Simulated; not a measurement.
# B2Cl2F2H2O2: one molecule under many settings

How do the results and run time of B2Cl2F2H2O2 respond when the settings are drawn wide?

Computed with an electronic-structure code, Gaussian basis. Level: the settings change from run to run.

## (1) The molecule

The structure was relaxed beforehand with PBE0-D4 in a triple-zeta def2 set.

10 atoms, charge 0, spin multiplicity 1.

Atoms are counted from 1 here; the program's logs count them from 0.

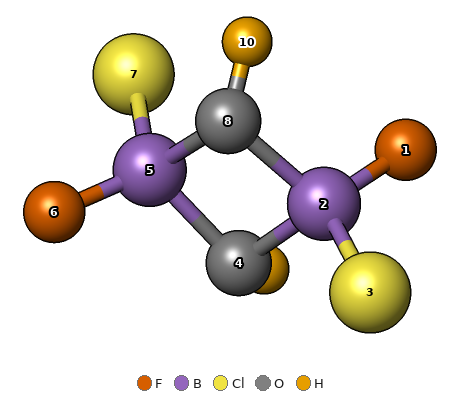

The geometry (fluorine orange, boron purple, chlorine yellow, oxygen grey, hydrogen amber); atoms are numbered from 1 in the order of the file.

## (2) SPW92/6-31G

Options: a grid of angular degree 23, a point charge of -1.00 e beside it, high accuracy.

File in.yaml:

```yaml
crystal:
  periodic: [false, false, false]
  atoms:
    - {symbol: F, position_ang: [-1.938896, -0.265928, -0.266826]}
    - {symbol: B, position_ang: [-0.950112, 0.399458, 0.362575]}
    - {symbol: Cl, position_ang: [-1.452648, 1.656969, 1.521149]}
    - {symbol: O, position_ang: [0.119981, 0.889788, -0.640656]}
    - {symbol: B, position_ang: [1.085272, -0.223939, -0.188344]}
    - {symbol: F, position_ang: [2.229210, 0.266438, 0.280910]}
    - {symbol: Cl, position_ang: [1.228450, -1.547910, -1.412843]}
    - {symbol: O, position_ang: [0.099277, -0.577251, 0.942872]}
    - {symbol: H, position_ang: [-0.152095, 0.849420, -1.564996]}
    - {symbol: H, position_ang: [-0.185240, -1.498346, 0.969161]}
basis:
  gaussian: {orbitals: 6-31G, final_grid: {core_spheres: 8, valence_spheres: 7, degree: 23}, point_charges: [{charge: -1.00, position_ang: [7.221, 0.123, 0.726]}]}
hamiltonian: {xc: {name: SPW92}}
accuracy: high
```

Launch:

```console
$ dft run in.yaml --threads 4 --pin off --events-out ev --progress --plain --max-ram 11315MiB
```

Output:

```text
Functional definition: SPW92
  name "SPW92"
  cite "Dirac, Proc. Camb. Phil. Soc. 26, 376 (1930) doi:10.1017/S0305004100016108"
  cite "Slater, Phys. Rev. 81, 385 (1951) doi:10.1103/PhysRev.81.385"
  cite "Perdew & Wang, Phys. Rev. B 45, 13244 (1992) doi:10.1103/PhysRevB.45.13244"
  exchange = slater_x
  correlation = pw_c
2023 factors; integrals over basis functions are off by at most 4.0e-9 eV
mean field evaluation 1: about -35795.7098 eV, gradient 6.3e1 eV
mean field evaluation 2: about -35782.5557 eV, gradient 1.1e2 eV
mean field evaluation 4: about -35802.2015 eV, gradient 3.3e0 eV
mean field evaluation 8: about -35802.1975 eV, gradient 8.3e-2 eV
mean field evaluation 16: about -35802.1976 eV, gradient 5.5e-5 eV
mean field -35802.19755017 eV, -1315.7064923677 hartree, gradient 4.7e-8 eV, S^2 0.000000; 0 other end points of the search recorded, 0 dependent functions left out
reference -35802.19755280 eV, -1315.7064924642 hartree; 40, 40 occupied and 44, 44 virtual orbitals, 2023 factors
Total energy: -35802.19755280 eV, -1315.7064924642 hartree
```

It took 1 s on 4 threads of Arm Neoverse V2, shared host.

## (3) wB97/cc-pVDZ

Set apart from the defaults: finite nuclei.

Edit in.yaml of step 2 so:

```diff
@@ -14,4 +14,4 @@
 basis:
-  gaussian: {orbitals: 6-31G, final_grid: {core_spheres: 8, valence_spheres: 7, degree: 23}, point_charges: [{charge: -1.00, position_ang: [7.221, 0.123, 0.726]}]}
-hamiltonian: {xc: {name: SPW92}}
-accuracy: high
+  gaussian: {orbitals: cc-pVDZ, nuclear_model: gaussian}
+hamiltonian: {xc: {name: wB97}}
+output: {forces: true}
```

Launched as before.

Output:

```text
Functional definition: wB97
  name "wB97"
  cite "Chai & Head-Gordon, J. Chem. Phys. 128, 084106 (2008) doi:10.1063/1.2834918"
  cite "Becke, J. Chem. Phys. 107, 8554 (1997) doi:10.1063/1.475007"
  parameter omega = 0.4/bohr
  parameter cx1 = 1.13116
  parameter cx2 = -2.74915
  parameter cx3 = 12.0900
  parameter cx4 = -5.71642
  parameter css1 = -2.55352
  parameter css2 = 11.8926
  parameter css3 = -26.9452
  parameter css4 = 17.0927
  parameter cos1 = 3.99051
  parameter cos2 = -17.0066
  parameter cos3 = 1.07292
  parameter cos4 = 8.88211
  # The coefficients of nought are those of the uniform gas.
  exchange = spin_sum(e_x_unif_sr(omega)*poly(b97_u_x, 1, cx1, cx2, cx3, cx4)) + exact_x_lr(omega)
  correlation = spin_sum(e_c_pw_same_spin*poly(b97_u_same, 1, css1, css2, css3, css4))
      + integral(e_c_pw_opposite_spin*poly(b97_u_opposite, 1, cos1, cos2, cos3, cos4))
1494 factors; their error is unknown
400 factors; integrals over basis functions are off by at most 1.2e-5 eV
mean field evaluation 1: about -35960.4119 eV, gradient 5.5e1 eV
mean field evaluation 2: about -35962.3171 eV, gradient 5.0e1 eV
mean field evaluation 4: about -35965.9594 eV, gradient 1.8e0 eV
mean field evaluation 8: about -35965.9680 eV, gradient 3.1e-2 eV
mean field evaluation 16: about -35965.8605 eV, gradient 3.9e-5 eV
mean field -35965.86048536 eV, -1321.7209943010 hartree, gradient 3.9e-5 eV, S^2 0.000000; 0 other end points of the search recorded, 0 dependent functions left out
the calculation of the forces begins
reference -35965.86047694 eV, -1321.7209939915 hartree; 40, 40 occupied and 90, 90 virtual orbitals, 1494 factors
Total energy: -35965.86047694 eV, -1321.7209939915 hartree
Atom 0 at    -1.938896    -0.265928    -0.266826 Å, force    -0.612552    -0.448781    -0.423761 eV/Å
Atom 1 at    -0.950112     0.399458     0.362575 Å, force    -0.009445     0.493515     0.456970 eV/Å
Atom 2 at    -1.452648     1.656969     1.521149 Å, force    -0.015224     0.089993     0.082891 eV/Å
Atom 3 at     0.119981     0.889788    -0.640656 Å, force     0.104547     0.441083    -0.124685 eV/Å
Atom 4 at     1.085272    -0.223939    -0.188344 Å, force    -0.198140    -0.527644    -0.491351 eV/Å
Atom 5 at     2.229210     0.266438     0.280910 Å, force     0.850701     0.360144     0.344620 eV/Å
Atom 6 at     1.228450    -1.547910    -1.412843 Å, force    -0.038228    -0.027712    -0.026598 eV/Å
Atom 7 at     0.099277    -0.577251     0.942872 Å, force     0.096732    -0.092209     0.451252 eV/Å
Atom 8 at    -0.152095     0.849420    -1.564996 Å, force    -0.087619    -0.030143    -0.257733 eV/Å
Atom 9 at    -0.185240    -1.498346     0.969161 Å, force    -0.090770    -0.258248    -0.011607 eV/Å
Dipole moment:    -0.141469    -0.256364    -0.239428 e Å
```

Run time: 5.5 s. Hardware: 4 threads of Arm Neoverse V2, shared host.

Largest force 0.986 eV/Å, dipole 1.82 D.

## (4) PBEsol/def2-SVPD

Options: finite nuclei, a point charge of 1.00 e beside it, D4 dispersion.

Edit in.yaml of step 3 so:

```diff
@@ -14,4 +14,3 @@
 basis:
-  gaussian: {orbitals: cc-pVDZ, nuclear_model: gaussian}
-hamiltonian: {xc: {name: wB97}}
-output: {forces: true}
+  gaussian: {orbitals: def2-SVPD, nuclear_model: gaussian, point_charges: [{charge: 1.00, position_ang: [6.343, -0.782, 0.668]}]}
+hamiltonian: {xc: {name: PBEsol}, dispersion: d4}
```

Same command.

Output:

```text
Functional definition: PBEsol
  name "PBEsol"
  cite "Perdew et al., Phys. Rev. Lett. 100, 136406 (2008) doi:10.1103/PhysRevLett.100.136406"
  cite "Perdew, Burke & Ernzerhof, Phys. Rev. Lett. 77, 3865 (1996) doi:10.1103/PhysRevLett.77.3865"
  parent pbesol
  exchange = pbesol_x
  correlation = pbesol_c
1738 factors; their error is unknown
mean field evaluation 1: about -35849.5068 eV, gradient 7.0e1 eV
mean field evaluation 2: about -35829.3239 eV, gradient 1.3e2 eV
mean field evaluation 4: about -35857.5605 eV, gradient 5.5e0 eV
mean field evaluation 8: about -35857.6122 eV, gradient 3.2e-1 eV
mean field evaluation 16: about -35857.5467 eV, gradient 2.7e-4 eV
mean field -35857.54666941 eV, -1317.7405349826 hartree, gradient 4.2e-5 eV, S^2 0.000000; 0 other end points of the search recorded, 0 dependent functions left out
reference -35857.54672573 eV, -1317.7405370523 hartree; 40, 40 occupied and 162, 162 virtual orbitals, 1738 factors
Total energy: -35857.64783491 eV, -1317.7442527461 hartree
```

Wall time 3 s (4 threads of Arm Neoverse V2, shared host).

## (5) PBE-QIDH/6-31G*

Options: charge +1, multiplicity 2, density fitting with def2-universal-jkfit, finite nuclei.

Edit in.yaml of step 4 so:

```diff
@@ -14,3 +14,6 @@
 basis:
-  gaussian: {orbitals: def2-SVPD, nuclear_model: gaussian, point_charges: [{charge: 1.00, position_ang: [6.343, -0.782, 0.668]}]}
-hamiltonian: {xc: {name: PBEsol}, dispersion: d4}
+  gaussian: {orbitals: "6-31G*", fitting: {mean_field: def2-universal-jkfit}, nuclear_model: gaussian}
+total_charge: 1
+magnetization: {spin_polarized: true, initial_magnetization: 1}
+hamiltonian: {xc: {name: PBE-QIDH}}
+output: {forces: true}
```

Same command.

Output:

```text
Functional definition: PBE-QIDH
  name "PBE-QIDH"
  cite "Brémond, Sancho-García, Pérez-Jiménez & Adamo, J. Chem. Phys. 141, 031101 (2014) doi:10.1063/1.4890314"
  cite "Perdew, Burke & Ernzerhof, Phys. Rev. Lett. 77, 3865 (1996) doi:10.1103/PhysRevLett.77.3865"
  parameter a = 3^(-1/3)
  parameter c = 1/3
  exchange = (1 - a)*pbe_x + a*exact_x
  correlation = (1 - c)*pbe_c + c*(mp2_os + mp2_ss)
750 factors; integrals over basis functions are off by at most 7.5e-2 eV
mean field evaluation 1: about -35906.4255 eV, gradient 4.4e1 eV
mean field evaluation 2: about -35906.4240 eV, gradient 4.4e1 eV
mean field evaluation 4: about -35912.9325 eV, gradient 2.0e0 eV
mean field evaluation 8: about -35913.0666 eV, gradient 1.4e0 eV
mean field evaluation 16: about -35913.1788 eV, gradient 1.9e-3 eV
mean field evaluation 32: about -35913.2283 eV, gradient 1.1e-2 eV
mean field -35913.22835417 eV, -1319.7867991553 hartree, gradient 5.4e-8 eV, S^2 0.754946; 4 other end points of the search recorded, 0 dependent functions left out
16 core orbitals not correlated: weight in the atoms' cores, before any rotation towards them, 1.000 or more for the frozen orbitals, at most 0.000 for the correlated occupied ones
reference -35913.22836219 eV, -1319.7867994500 hartree; 24, 23 occupied and 92, 93 virtual orbitals, 750 factors
second order -33.92503004 eV of doubles, -0.00000000 eV of singles
the calculation of the forces begins
Total energy: -35924.53670554 eV, -1320.2023734029 hartree
Atom 0 at    -1.938896    -0.265928    -0.266826 Å, force    -0.012892     1.173961     1.087383 eV/Å
Atom 1 at    -0.950112     0.399458     0.362575 Å, force     2.254526    -3.730281    -3.427277 eV/Å
Atom 2 at    -1.452648     1.656969     1.521149 Å, force    -0.645187     1.279581     1.177602 eV/Å
Atom 3 at     0.119981     0.889788    -0.640656 Å, force    -1.045627     0.443499     1.484200 eV/Å
Atom 4 at     1.085272    -0.223939    -0.188344 Å, force     1.627892    -0.918593    -0.830310 eV/Å
Atom 5 at     2.229210     0.266438     0.280910 Å, force    -0.599679     0.052425     0.040658 eV/Å
Atom 6 at     1.228450    -1.547910    -1.412843 Å, force    -0.280513     0.566514     0.520854 eV/Å
Atom 7 at     0.099277    -0.577251     0.942872 Å, force    -1.030773     1.527555     0.315569 eV/Å
Atom 8 at    -0.152095     0.849420    -1.564996 Å, force    -0.129362     0.116973    -0.523548 eV/Å
Atom 9 at    -0.185240    -1.498346     0.969161 Å, force    -0.138384    -0.511634     0.154870 eV/Å
Dipole moment:    -1.291734     0.803491     0.727488 e Å
```

It took 30 s on 4 threads of Arm Neoverse V2, shared host.

Largest force 5.545 eV/Å, ⟨S²⟩ 0.755.

## (6) B97/pcseg-2

Options: charge +1, multiplicity 2, atoms shaken by 0.03 Å.

File in.yaml:

```yaml
crystal:
  periodic: [false, false, false]
  atoms:
    - {symbol: F, position_ang: [-1.933103, -0.278655, -0.256292]}
    - {symbol: B, position_ang: [-0.927638, 0.400129, 0.378873]}
    - {symbol: Cl, position_ang: [-1.446850, 1.672986, 1.503251]}
    - {symbol: O, position_ang: [0.116730, 0.900814, -0.619922]}
    - {symbol: B, position_ang: [1.075622, -0.236096, -0.220448]}
    - {symbol: F, position_ang: [2.212030, 0.247889, 0.247004]}
    - {symbol: Cl, position_ang: [1.224159, -1.542917, -1.395988]}
    - {symbol: O, position_ang: [0.155152, -0.512531, 0.968901]}
    - {symbol: H, position_ang: [-0.152430, 0.814113, -1.586965]}
    - {symbol: H, position_ang: [-0.209526, -1.473871, 0.950185]}
basis:
  gaussian: {orbitals: pcseg-2}
total_charge: 1
magnetization: {spin_polarized: true, initial_magnetization: 1}
hamiltonian: {xc: {name: B97}}
```

The command is unchanged.

Output:

```text
Functional definition: B97
  name "B97"
  cite "Becke, J. Chem. Phys. 107, 8554 (1997) doi:10.1063/1.475007"
  parameter cx = 0.1943
  parameter cx0 = 0.8094
  parameter cx1 = 0.5073
  parameter cx2 = 0.7481
  parameter css0 = 0.1737
  parameter css1 = 2.3487
  parameter css2 = -2.4868
  parameter cos0 = 0.9454
  parameter cos1 = 0.7471
  parameter cos2 = -4.5961
  exchange = spin_sum(e_x_unif_s*poly(b97_u_x, cx0, cx1, cx2)) + cx*exact_x
  correlation = spin_sum(e_c_pw_same_spin*poly(b97_u_same, css0, css1, css2))
      + integral(e_c_pw_opposite_spin*poly(b97_u_opposite, cos0, cos1, cos2))
1624 factors; their error is unknown
mean field evaluation 1: about -35937.3079 eV, gradient 7.1e1 eV
mean field evaluation 2: about -35896.7048 eV, gradient 1.2e2 eV
mean field evaluation 4: about -35951.0056 eV, gradient 2.1e1 eV
mean field evaluation 8: about -35954.1094 eV, gradient 4.7e-1 eV
mean field evaluation 16: about -35954.2048 eV, gradient 3.8e-2 eV
mean field evaluation 32: about -35954.2117 eV, gradient 2.5e-2 eV
mean field evaluation 64: about -35954.2116 eV, gradient 1.7e-2 eV
mean field evaluation 96: about -35954.2059 eV, gradient 1.0e0 eV
mean field evaluation 128: about -35954.2081 eV, gradient 6.8e-1 eV
mean field evaluation 160: about -35954.1709 eV, gradient 2.6e0 eV
mean field -35954.21168651 eV, -1321.2929088392 hartree, gradient 8.0e-6 eV, S^2 0.753007; 9 other end points of the search recorded, 0 dependent functions left out
reference -35954.21171283 eV, -1321.2929098064 hartree; 40, 39 occupied and 236, 237 virtual orbitals, 1624 factors
Total energy: -35954.21171283 eV, -1321.2929098064 hartree
```

Run time: 5.7 min. Hardware: 4 threads of Arm Neoverse V2, shared host; peak memory 2.1 GiB.

⟨S²⟩ 0.753.

[end of part 1 of 2]
